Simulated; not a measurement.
# HfGeS: exchanged sites, part 2 of 4

Aim: for HfGeS, find the cost of antisite disorder.

DFT PBE, scalar-relativistic, plane waves, PAW. The steps go on from the part before.

## (3) Full relaxation

File input.yaml:

```yaml
crystal:
  lattice:
    - [3.61, 0.0, 0.0]
    - [0.0, 3.61, 0.0]
    - [0.0, 0.0, 7.94]
  atoms:
    - { symbol: Hf, position: [0.0, 0.5, 0.275] }
    - { symbol: Hf, position: [0.5, 0.0, 0.725] }
    - { symbol: Ge, position: [0.0, 0.0, 0.0] }
    - { symbol: Ge, position: [0.5, 0.5, 0.0] }
    - { symbol: S, position: [0.0, 0.5, 0.617] }
    - { symbol: S, position: [0.5, 0.0, 0.383] }
basis:
  ecutwfc: 420
kpoints:
  mp_grid: { grid: [10, 10, 6] }
hamiltonian:
  xc: pbe
scf:
  occupations: { method: gaussian, width: 0.1 }
output:
  forces: true
  stress: true
  eigenvalues: true
relax:
  adjacent_minimum: "off"
  f_tol: 0.01
  max_steps: 80
  cell: { stress_tol: 0.05 }
```

The run is started by

```console
> dft run input.yaml --threads 4 --pin off --max-ram 9216MiB --backend cpu --events-out ev --progress --plain --runs-dir out
```

Log:

```text
Warning: RAYON_NUM_THREADS=4 ignored (pool sized by the plan → 4); use --threads N
Engine: dft, x86_64-unknown-linux-gnu
Pseudopotentials: kind: paw
Pseudopotential: Hf, paw, valence charge 26, recommended cutoff 420 eV (normal), Hf.paw
Pseudopotential: Ge, paw, valence charge 14, recommended cutoff 420 eV (normal), Ge.paw
Pseudopotential: S, paw, valence charge 6, recommended cutoff 420 eV (normal), S.paw
Functional definition: PBE
  parameter kappa = 0.804
  parameter beta = 0.06672455060314922
  exchange = pbe_x(kappa = kappa, mu = beta*pi^2/3)
  correlation = pbe_c(beta = beta)
Crystal: 6 atoms, lattice volume = 103.475 Å³
Basis set: ecut = 420 eV, 2003 PW (Γ), exchange–correlation on 50×50×108 points (8 copies of the dense FFT grid, shifted against one another)
Bands: 56, of which v1, the nominal top of the filled ones, is band 46 counted from 1 (45 counted from 0)
Symmetry: 16 space group operations
Space group: P4/nmm (ITA 129), of the structure as read, at distance tolerance 4.7e-5 Å
k-points: 84 of 600
Non-local potential: Hf, projectors of the file, l = 0: 3, l = 1: 2, l = 2: 2, l = 3: 3
Non-local potential: Ge, projectors of the file, l = 0: 2, l = 1: 2, l = 2: 3, l = 3: 1
Non-local potential: S, projectors of the file, l = 0: 2, l = 1: 2, l = 2: 2
PAW form: soft (Blöchl's): semilocal exchange-correlation on the pseudo side does not see the compensation charge
PAW one-centre angular grid: Hf, 590 points (default); XC on 64 Gauss nodes
PAW one-centre angular grid: Ge, 590 points (default); XC on 64 Gauss nodes
PAW one-centre angular grid: S, 110 points (default); XC on 64 Gauss nodes
Initial density: superposition of atomic densities (neutral atoms: chi_scale 0, normalization atom), corrected by the library's trained network
Initial wavefunctions: pseudopotential atomic-orbital guess
Functional: x = pbe(κ = 0.804, μ = 0.2195149727645171), c = pbe(β = 0.06672455060314922)
SCF iter   1: F=—  HF=-41843.072502 eV  |F-HF|=—  |Δ(HF+E_count)|=         —  Δρ=3.46e-3  dr2=1.59e-2  ethr=1.77e-3  ⟨swp⟩=5.6  Hψ=15576  notcnv=0
preconditioner: auto → Kerker (q_TF=auto, 2.675 Å⁻¹)  [metal: Δε(μ)=0.056 eV  Ē_g=18.700 eV  σ=0.100 eV  W_gap=0.31  n_scr=38 (ndim 8)  ℏωp=34.2 eV  f_vac=0.000  D(μ)=1.46/eV (n_scr^D=4)]
SCF iter   2: F=—  HF=-41843.073406 eV  |F-HF|=—  |Δ(HF+E_count)|=   9.04e-4  Δρ=2.00e-3  dr2=5.67e-3  ethr=1.72e-5  ⟨swp⟩=2.0  Hψ=6147  notcnv=0
SCF iter   3: F=—  HF=-41843.074480 eV  |F-HF|=—  |Δ(HF+E_count)|=   1.07e-3  Δρ=4.22e-4  dr2=4.25e-4  ethr=6.16e-6  ⟨swp⟩=2.0  Hψ=6652  notcnv=0
SCF iter   4: F=—  HF=-41843.074205 eV  |F-HF|=—  |Δ(HF+E_count)|=   2.75e-4  Δρ=2.54e-4  dr2=1.67e-4  ethr=4.62e-7  ⟨swp⟩=2.0  Hψ=8329  notcnv=0
SCF iter   5: F=—  HF=-41843.074199 eV  |F-HF|=—  |Δ(HF+E_count)|=   6.57e-6  Δρ=1.00e-4  dr2=4.00e-5  ethr=1.81e-7  ⟨swp⟩=2.0  Hψ=6516  notcnv=0
SCF iter   6: F=—  HF=-41843.074195 eV  |F-HF|=—  |Δ(HF+E_count)|=   3.29e-6  Δρ=4.93e-5  dr2=1.28e-5  ethr=4.34e-8  ⟨swp⟩=2.0  Hψ=7597  notcnv=0
SCF iter   7: F=—  HF=-41843.074194 eV  |F-HF|=—  |Δ(HF+E_count)|=   1.42e-6  Δρ=3.30e-5  dr2=2.69e-6  ethr=1.39e-8  ⟨swp⟩=3.0  Hψ=8312  notcnv=0
SCF iter   8: F=—  HF=-41843.074194 eV  |F-HF|=—  |Δ(HF+E_count)|=   5.62e-8  Δρ=7.61e-6  dr2=2.87e-7  ethr=2.92e-9  ⟨swp⟩=2.0  Hψ=8320  notcnv=0
SCF iter   9: F=-41843.074194 eV  HF=-41843.074194 eV  |F-HF|=6.92e-9  |Δ(HF+E_count)|=   2.40e-8  Δρ=2.60e-6  dr2=1.11e-8  ethr=1.09e-10  ⟨swp⟩=7.9  Hψ=18132  notcnv=0
SCF 1 converged in 9 iterations: F = -41843.074194 eV  dr2 = 1.11e-8
relax step   1: F+E_penalty+E_count = -41843.07419383 eV  Δ(F+E_penalty+E_count) = +0.000e0 eV  max|allowed force component| = 1.983e-1 eV/Å  Δτ_max = 0.0000 Å  P = +2.684 GPa  Ω = 103.475 Å³  (9 SCF iters, dr2 threshold 1.00e-7 eV, accepted)
Crystal: 6 atoms, lattice volume = 107.588 Å³
Basis set: ecut = 420 eV, 2107 PW (Γ), exchange–correlation on 50×50×108 points (8 copies of the dense FFT grid, shifted against one another)
Initial density: handed on by an earlier stage of this run
Initial wavefunctions: those handed on with the density
iter 1 solved again at ethr=9.58e-5 eV; its pass at ethr=3.10e-3 eV (dr2=8.81e-2 eV) is discarded
SCF iter   1: F=—  HF=-41843.083066 eV  |F-HF|=—  |Δ(HF+E_count)|=         —  Δρ=4.96e-3  dr2=8.86e-2  ethr=9.58e-5  ⟨swp⟩=1.0  Hψ=20396  notcnv=0
preconditioner: auto → Kerker (q_TF=auto, 2.658 Å⁻¹)  [metal: Δε(μ)=0.056 eV  Ē_g=18.568 eV  σ=0.100 eV  W_gap=0.30  n_scr=38 (ndim 8)  ℏωp=33.6 eV  f_vac=0.000  D(μ)=1.46/eV (n_scr^D=4)]
SCF iter   2: F=—  HF=-41843.073265 eV  |F-HF|=—  |Δ(HF+E_count)|=   9.80e-3  Δρ=2.87e-3  dr2=4.34e-2  ethr=9.58e-5  ⟨swp⟩=1.0  Hψ=4711  notcnv=0
SCF iter   3: F=—  HF=-41843.066534 eV  |F-HF|=—  |Δ(HF+E_count)|=   6.73e-3  Δρ=9.83e-4  dr2=6.41e-3  ethr=4.72e-5  ⟨swp⟩=2.0  Hψ=5397  notcnv=0
SCF iter   4: F=—  HF=-41843.065692 eV  |F-HF|=—  |Δ(HF+E_count)|=   8.43e-4  Δρ=8.75e-4  dr2=3.14e-3  ethr=6.97e-6  ⟨swp⟩=2.0  Hψ=8529  notcnv=0
SCF iter   5: F=—  HF=-41843.064682 eV  |F-HF|=—  |Δ(HF+E_count)|=   1.01e-3  Δρ=3.93e-4  dr2=2.15e-4  ethr=3.41e-6  ⟨swp⟩=2.0  Hψ=6868  notcnv=0
SCF iter   6: F=—  HF=-41843.064656 eV  |F-HF|=—  |Δ(HF+E_count)|=   2.53e-5  Δρ=1.46e-4  dr2=2.28e-5  ethr=2.33e-7  ⟨swp⟩=2.0  Hψ=8584  notcnv=0
SCF iter   7: F=—  HF=-41843.064661 eV  |F-HF|=—  |Δ(HF+E_count)|=   4.46e-6  Δρ=7.54e-5  dr2=6.94e-6  ethr=2.48e-8  ⟨swp⟩=2.0  Hψ=8206  notcnv=0
SCF iter   8: F=—  HF=-41843.064661 eV  |F-HF|=—  |Δ(HF+E_count)|=   2.17e-7  Δρ=2.16e-5  dr2=6.36e-7  ethr=7.54e-9  ⟨swp⟩=2.0  Hψ=8407  notcnv=0
SCF iter   9: F=-41843.064661 eV  HF=-41843.064661 eV  |F-HF|=7.02e-8  |Δ(HF+E_count)|=  4.95e-10  Δρ=7.25e-6  dr2=9.30e-8  ethr=6.52e-10  ⟨swp⟩=5.1  Hψ=18869  notcnv=0
SCF 2 converged in 9 iterations: F = -41843.064661 eV  dr2 = 9.30e-8
relax step   2: F+E_penalty+E_count = -41843.06466108 eV  Δ(F+E_penalty+E_count) = +9.533e-3 eV  max|allowed force component| = 3.260e-1 eV/Å  Δτ_max = 0.0510 Å  P = -2.173 GPa  Ω = 107.588 Å³  energy of the carried Pulay correction = -8.698e-4 eV  (9 SCF iters, dr2 threshold 6.00e-7 eV, rejected (line search))
Crystal: 6 atoms, lattice volume = 105.444 Å³
Basis set: ecut = 420 eV, 2051 PW (Γ), exchange–correlation on 50×50×108 points (8 copies of the dense FFT grid, shifted against one another)
iter 1 solved again at ethr=5.03e-5 eV; its pass at ethr=3.10e-3 eV (dr2=4.63e-2 eV) is discarded
SCF iter   1: F=—  HF=-41843.103674 eV  |F-HF|=—  |Δ(HF+E_count)|=         —  Δρ=3.36e-3  dr2=4.56e-2  ethr=5.03e-5  ⟨swp⟩=1.6  Hψ=19436  notcnv=0
preconditioner: auto → Kerker (q_TF=auto, 2.667 Å⁻¹)  [metal: Δε(μ)=0.004 eV  Ē_g=18.653 eV  σ=0.100 eV  W_gap=0.02  n_scr=38 (ndim 8)  ℏωp=33.9 eV  f_vac=0.000  D(μ)=1.45/eV (n_scr^D=4)]
SCF iter   2: F=—  HF=-41843.099326 eV  |F-HF|=—  |Δ(HF+E_count)|=   4.35e-3  Δρ=1.95e-3  dr2=2.29e-2  ethr=4.96e-5  ⟨swp⟩=1.0  Hψ=4704  notcnv=0
SCF iter   3: F=—  HF=-41843.096090 eV  |F-HF|=—  |Δ(HF+E_count)|=   3.24e-3  Δρ=6.91e-4  dr2=2.65e-3  ethr=2.49e-5  ⟨swp⟩=2.4  Hψ=6116  notcnv=0
SCF iter   4: F=—  HF=-41843.095442 eV  |F-HF|=—  |Δ(HF+E_count)|=   6.48e-4  Δρ=5.52e-4  dr2=1.21e-3  ethr=2.88e-6  ⟨swp⟩=2.0  Hψ=8349  notcnv=0
SCF iter   5: F=—  HF=-41843.095154 eV  |F-HF|=—  |Δ(HF+E_count)|=   2.88e-4  Δρ=2.35e-4  dr2=7.76e-5  ethr=1.31e-6  ⟨swp⟩=2.0  Hψ=6864  notcnv=0
SCF iter   6: F=—  HF=-41843.095126 eV  |F-HF|=—  |Δ(HF+E_count)|=   2.76e-5  Δρ=7.26e-5  dr2=6.12e-6  ethr=8.43e-8  ⟨swp⟩=2.0  Hψ=8580  notcnv=0
SCF iter   7: F=—  HF=-41843.095127 eV  |F-HF|=—  |Δ(HF+E_count)|=   8.38e-7  Δρ=3.11e-5  dr2=1.25e-6  ethr=6.65e-9  ⟨swp⟩=2.0  Hψ=7898  notcnv=0
SCF iter   8: F=—  HF=-41843.095127 eV  |F-HF|=—  |Δ(HF+E_count)|=   2.20e-7  Δρ=1.13e-5  dr2=1.75e-7  ethr=1.36e-9  ⟨swp⟩=2.0  Hψ=8342  notcnv=0
SCF iter   9: F=—  HF=-41843.095127 eV  |F-HF|=—  |Δ(HF+E_count)|=   1.07e-8  Δρ=4.54e-6  dr2=3.32e-8  ethr=1.91e-10  ⟨swp⟩=2.0  Hψ=8555  notcnv=0
SCF iter  10: F=—  HF=-41843.095127 eV  |F-HF|=—  |Δ(HF+E_count)|=   1.20e-9  Δρ=1.40e-6  dr2=2.65e-9  ethr=3.61e-11  ⟨swp⟩=2.0  Hψ=6929  notcnv=0
SCF iter  11: F=—  HF=-41843.095127 eV  |F-HF|=—  |Δ(HF+E_count)|=  4.22e-10  Δρ=4.15e-7  dr2=2.18e-10  ethr=2.88e-12  ⟨swp⟩=2.0  Hψ=7058  notcnv=0
SCF iter  12: F=-41843.095127 eV  HF=-41843.095127 eV  |F-HF|=2.18e-11  |Δ(HF+E_count)|=  7.28e-12  Δρ=1.67e-7  dr2=3.21e-11  ethr=1.00e-12  ⟨swp⟩=4.2  Hψ=16525  notcnv=0
SCF 3 converged in 12 iterations: F = -41843.095127 eV  dr2 = 3.21e-11
relax step   3: F+E_penalty+E_count = -41843.09512676 eV  Δ(F+E_penalty+E_count) = -2.093e-2 eV  max|allowed force component| = 2.307e-2 eV/Å  Δτ_max = 0.0169 Å  P = +0.236 GPa  Ω = 105.444 Å³  energy of the carried Pulay correction = -4.207e-4 eV  (12 SCF iters, accepted)
[... 9 lines left out ...]
relax step   4: F+E_penalty+E_count = -41843.09537405 eV  Δ(F+E_penalty+E_count) = -2.473e-4 eV  max|allowed force component| = 8.924e-3 eV/Å  Δτ_max = 0.0036 Å  P = +0.037 GPa  Ω = 105.630 Å³  energy of the carried Pulay correction = -4.601e-4 eV  (5 SCF iters, dr2 threshold 2.22e-7 eV, accepted)
[... 10 lines left out ...]
relax step   5: F+E_penalty+E_count = -41843.09538155 eV  Δ(F+E_penalty+E_count) = -7.505e-6 eV  max|allowed force component| = 8.740e-4 eV/Å  Δτ_max = 0.0009 Å  P = -0.001 GPa  Ω = 105.661 Å³  energy of the carried Pulay correction = -4.666e-4 eV  (6 SCF iters, dr2 threshold 1.00e-8 eV, accepted)
Initial wavefunctions: pseudopotential atomic-orbital guess (no wavefunctions were taken with the density)
iter 1 solved again at ethr=7.15e-8 eV; its pass at ethr=3.10e-3 eV (dr2=6.57e-5 eV) is discarded
SCF iter   1: F=—  HF=-41843.093775 eV  |F-HF|=—  |Δ(HF+E_count)|=         —  Δρ=6.32e-4  dr2=8.84e-6  ethr=7.15e-8  ⟨swp⟩=3.1  Hψ=27315  notcnv=0
preconditioner: auto → Kerker (q_TF=auto, 2.666 Å⁻¹)  [metal: Δε(μ)=0.001 eV  Ē_g=18.637 eV  σ=0.100 eV  W_gap=0.00  n_scr=38 (ndim 8)  ℏωp=33.9 eV  f_vac=0.000  D(μ)=1.44/eV (n_scr^D=2)]
SCF iter   2: F=—  HF=-41843.095306 eV  |F-HF|=—  |Δ(HF+E_count)|=   1.53e-3  Δρ=3.21e-4  dr2=2.37e-6  ethr=9.61e-9  ⟨swp⟩=2.0  Hψ=6541  notcnv=0
SCF iter   3: F=—  HF=-41843.095836 eV  |F-HF|=—  |Δ(HF+E_count)|=   5.30e-4  Δρ=3.94e-5  dr2=1.03e-7  ethr=2.58e-9  ⟨swp⟩=2.0  Hψ=6965  notcnv=0
SCF iter   4: F=—  HF=-41843.095844 eV  |F-HF|=—  |Δ(HF+E_count)|=   7.64e-6  Δρ=1.49e-6  dr2=2.71e-9  ethr=1.12e-10  ⟨swp⟩=2.7  Hψ=8884  notcnv=0
SCF iter   5: F=—  HF=-41843.095844 eV  |F-HF|=—  |Δ(HF+E_count)|=   1.62e-9  Δρ=8.59e-7  dr2=1.68e-9  ethr=2.94e-12  ⟨swp⟩=2.0  Hψ=6409  notcnv=0
SCF iter   6: F=—  HF=-41843.095844 eV  |F-HF|=—  |Δ(HF+E_count)|=  9.46e-11  Δρ=3.27e-7  dr2=3.19e-10  ethr=1.83e-12  ⟨swp⟩=2.0  Hψ=8538  notcnv=0
SCF iter   7: F=—  HF=-41843.095844 eV  |F-HF|=—  |Δ(HF+E_count)|=  5.09e-11  Δρ=1.49e-7  dr2=6.81e-11  ethr=1.00e-12  ⟨swp⟩=1.0  Hψ=4704  notcnv=0
SCF iter   8: F=-41843.095844 eV  HF=-41843.095844 eV  |F-HF|=0.00e0  |Δ(HF+E_count)|=  7.28e-12  Δρ=6.44e-8  dr2=1.20e-11  ethr=1.00e-12  ⟨swp⟩=4.0  Hψ=15216  notcnv=0
SCF 6 converged in 8 iterations: F = -41843.095844 eV  dr2 = 1.20e-11
relax step   6: F+E_penalty+E_count = -41843.09584360 eV  Δ(F+E_penalty+E_count) = -4.620e-4 eV  max|allowed force component| = 9.484e-4 eV/Å  Δτ_max = 0.0000 Å  P = -0.000 GPa  Ω = 105.661 Å³  stress off target by 2.43e-3 GPa  SCF on the basis re-selected at this cell (its energy is not comparable with the rows above)  (8 SCF iters)
basis re-selected at this cell: Δ(F+E_penalty+E_count) = -4.620e-4 eV, ΔP = +0.001 GPa vs the last step (what re-selecting the basis moved, of the pressure what is left beyond the Pulay correction that the steps carried, after the strain that the cell walked since its last selection, with what the two solves' SCF thresholds leave and, on support functions, any second-order correction that the steps lacked; it is no measure of the basis error at this ecutwfc). This SCF's stress stands 2.43e-3 GPa from its target on what of the cell is left free (relax.cell.stress_tol is 5.00e-2 GPa) and its largest allowed force component is 9.48e-4 eV/Å (relax.f_tol is 1.00e-2 eV/Å): within both
SCF converged after 8 iterations
Free energy (F): -41843.095844 eV
Harris-Foulkes:  -41843.095844 eV  (|F-HF|=0.00e0)
Internal energy: -41843.088648 eV  (E = F + TS)
E sigma→0 (E₀):  -41843.092246 eV
Entropy (-TS):   -0.007196 eV (-1.199 meV/atom)
Fermi energy:    16.125261 eV
--- Per-component energies (eV) ---
  E_band       = -192.622562
  E_kinetic    = 1284.238950
  E_local      = -16398.274764  (includes V_loc(G=0)·N_el)
  E_nonlocal   = -1595.528289
  E_hartree    = 7569.395581
  E_xc         = -947.809657
  E_vxc        = -840.323446  (∫ρ·V_xc dr)
  E_paw        = -19092.184238  (= ΣΔE_a)
  E_vpaw       = 2218.473461  (= ΣTr[D̂ρ^β])
  E_aug_tail   = 0.000557  (compensation charges beyond the density's cutoff)
  E_ewald      = -12662.926788
  E_smearing   = -0.007196  (= −TS)
  E_closure    = 0.000000  (closes the sum)
  Σ components = -41843.095844   (vs F -41843.095844, Δ=0.00e0)
--- Forces (eV/Å), atoms counted from 1 ---
  atom   1  Hf     0.00000000     0.00000000     0.00094840
  atom   2  Hf     0.00000000     0.00000000    -0.00094840
  atom   3  Ge     0.00000000     0.00000000     0.00000000
  atom   4  Ge     0.00000000     0.00000000     0.00000000
  atom   5  S      0.00000000     0.00000000     0.00012547
  atom   6  S      0.00000000     0.00000000    -0.00012547
  max |Σ_I F_I| component: 1.08e-19 eV/Å
--- Stress (GPa, compression-positive) ---
        0.000698       0.000000       0.000000
        0.000000       0.000698       0.000000
        0.000000       0.000000      -0.002433
  P = ⅓ Tr σ = -0.0003 GPa (-0.003 kbar)
--- Band table (eV; the first three rows and the last of 84) ---
  k-point 0: bands = ["-47.1039", "-47.1035", "-15.7640", "-15.7339", "-15.7297", "-15.7297", "-15.7267", "-15.7267", "-8.9246", "-8.8033", "-8.6728", "-8.6427", "-8.6427", "-8.5491", "-8.5299", "-8.5299", "-8.4814", "-8.4329", "0.6276", "2.1308", "2.9034", "2.9034", "2.9042", "2.9042", "2.9238", "2.9255", "2.9266", "2.9276", "2.9289", "2.9329", "2.9329", "2.9373", "2.9373", "2.9796", "3.4044", "10.0418", "10.0665", "11.6243", "11.6243", "12.0350", "13.1605", "13.1605", "13.5285", "13.5285", "13.7102", "14.5758", "15.6730", "16.5253", "17.2089", "17.3836", "17.3836", "17.4772", "18.1527", "19.7399", "19.9770", "19.9770"]
  k-point 1: bands = ["-47.1039", "-47.1036", "-15.7627", "-15.7352", "-15.7298", "-15.7298", "-15.7266", "-15.7266", "-8.9246", "-8.8033", "-8.6728", "-8.6427", "-8.6427", "-8.5491", "-8.5299", "-8.5299", "-8.4814", "-8.4329", "0.6514", "2.0754", "2.9035", "2.9035", "2.9042", "2.9042", "2.9239", "2.9254", "2.9264", "2.9276", "2.9289", "2.9332", "2.9332", "2.9370", "2.9370", "2.9637", "3.4503", "9.6417", "10.6382", "11.6270", "11.6270", "12.0558", "13.1511", "13.1511", "13.5305", "13.5305", "13.6209", "14.1713", "15.8123", "16.6613", "17.2155", "17.4288", "17.4288", "17.4695", "18.2941", "19.6968", "19.8827", "19.8827"]
  k-point 2: bands = ["-47.1039", "-47.1036", "-15.7597", "-15.7382", "-15.7300", "-15.7300", "-15.7264", "-15.7264", "-8.9246", "-8.8034", "-8.6728", "-8.6427", "-8.6427", "-8.5491", "-8.5299", "-8.5299", "-8.4814", "-8.4329", "0.7034", "1.9639", "2.9036", "2.9036", "2.9041", "2.9041", "2.9244", "2.9252", "2.9260", "2.9276", "2.9289", "2.9340", "2.9340", "2.9362", "2.9362", "2.9424", "3.5278", "9.3955", "11.3939", "11.6326", "11.6326", "12.1015", "13.1323", "13.1323", "13.2829", "13.4580", "13.5344", "13.5344", "16.0872", "17.0108", "17.2299", "17.4529", "17.5260", "17.5260", "18.3968", "19.6294", "19.6967", "19.6967"]
  k-point 83: bands = ["-47.0977", "-47.0977", "-15.8331", "-15.8331", "-15.8298", "-15.8298", "-15.7226", "-15.7226", "-8.7833", "-8.7833", "-8.6596", "-8.6596", "-8.6509", "-8.6509", "-8.5190", "-8.5190", "-8.4798", "-8.4798", "2.1568", "2.1568", "2.9104", "2.9104", "2.9105", "2.9105", "2.9236", "2.9236", "2.9262", "2.9262", "2.9294", "2.9294", "2.9397", "2.9397", "2.9918", "2.9918", "7.6887", "7.6887", "9.3931", "9.3931", "9.4549", "9.4549", "11.9239", "11.9239", "12.0673", "12.0673", "13.4351", "13.4351", "17.3265", "17.3265", "18.7441", "18.7441", "18.9406", "18.9406", "19.3195", "19.3195", "20.4862", "20.4862"]
--- Relaxed structure (5 steps of the walk, 4 accepted, 1 SCFs on fresh bases) ---
  F+E_penalty+E_count = -41843.09584360 eV   max|allowed force component| = 9.484e-4 eV/Å   (the final SCF, on the basis selected at the relaxed cell)
  cell:  # Å, volume = 105.6614 Å³
    - [3.635790830641066, 1.4838276387085422e-34, 0.0]
    - [1.1135938419157676e-34, 3.635790830641066, 0.0]
    - [0.0, 0.0, 7.993164159300512]
  atoms:
    - { symbol: Hf, position: [2.1069895049087942e-35, 0.5, 0.2748051644004295] }
    - { symbol: Hf, position: [0.5, -8.813494116968553e-37, 0.7251948355995703] }
    - { symbol: Ge, position: [-2.613222713794773e-35, 2.4530168355109603e-36, -9.103292800046142e-21] }
    - { symbol: Ge, position: [0.5, 0.5, -9.103292800046288e-21] }
    - { symbol: S, position: [1.3333123366113562e-35, 0.5, 0.6194672433618928] }
    - { symbol: S, position: [0.5, -5.687525760211196e-37, 0.380532756638107] }
```

It took 32 s on 4 threads of Intel Xeon Platinum 8559C (Emerald Rapids), shared host; peak memory 0.79 GiB.

Relaxation path:

```
step  E - E(step 1) (eV/cell)  largest force component (eV/Å)  pressure (GPa)  volume (Å³)
   1                   0.0000                          0.1983            2.68       103.47
   2                   0.0095                          0.3260           -2.17       107.59
   3                  -0.0209                          0.0231            0.24       105.44
   4                  -0.0212                          0.0089            0.04       105.63
   5                  -0.0212                          0.0009            0.00       105.66
   6                  -0.0217                          0.0009            0.00       105.66
```

Step 1 is the start. Step 6 repeats the geometry before it on a plane-wave basis chosen anew for that cell, so its energy need not be comparable with the rows above. Step 2 was tried and not accepted.

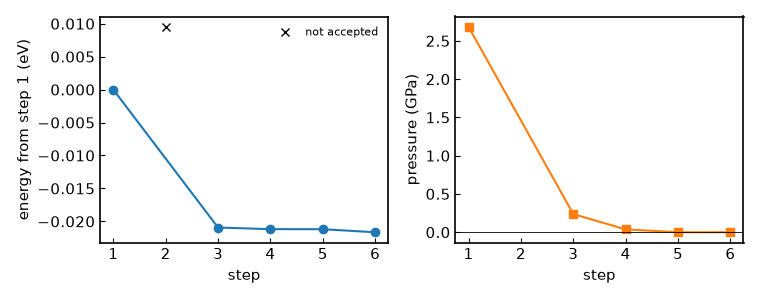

Energy and pressure along the relaxation.

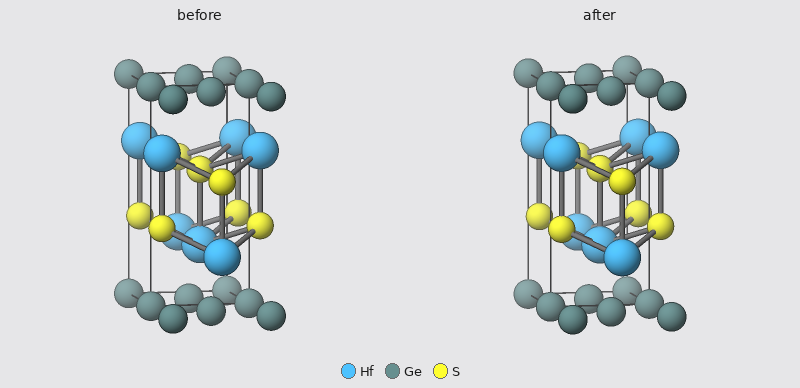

The structure before (left) and after (right) the relaxation, drawn at the same scale. The change is too small to see at this scale.

|  | before | after | change |
| --- | --- | --- | --- |
| a (Å) | 3.610 | 3.636 | +0.7 % |
| b (Å) | 3.610 | 3.636 | +0.7 % |
| c (Å) | 7.940 | 7.993 | +0.7 % |
| volume (Å³/atom) | 17.25 | 17.61 | +2.1 % |
| shortest distance (Å) | 2.553 | 2.571 | +0.7 % |
| space group (0.01 Å) | P4/nmm | P4/nmm | same |

The run keeps the 16 symmetry operations of the start, so it could not have lowered the symmetry.

## (4) Cell: 4 Ge and 4 Hf atoms exchanged at random in the cell repeated 4 times

In a supercell of the relaxed crystal with 24 atoms, 4 Ge and as many Hf trade places (50 % of the Ge sites); all atoms are shaken by 0.02 Å.

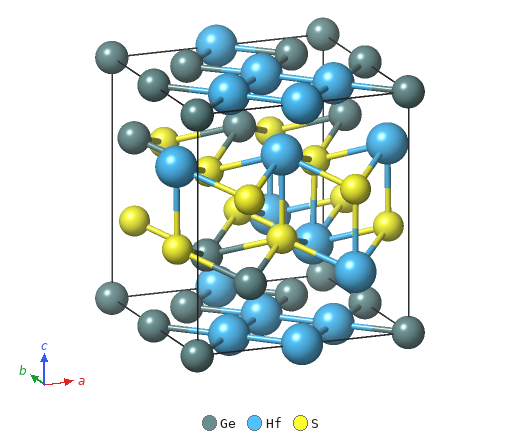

As built, seen slightly off an axis (germanium teal, hafnium blue, sulfur yellow). One cell is drawn; atoms on the faces stand again on the opposite ones.

(Continued in part 3 of 4.)
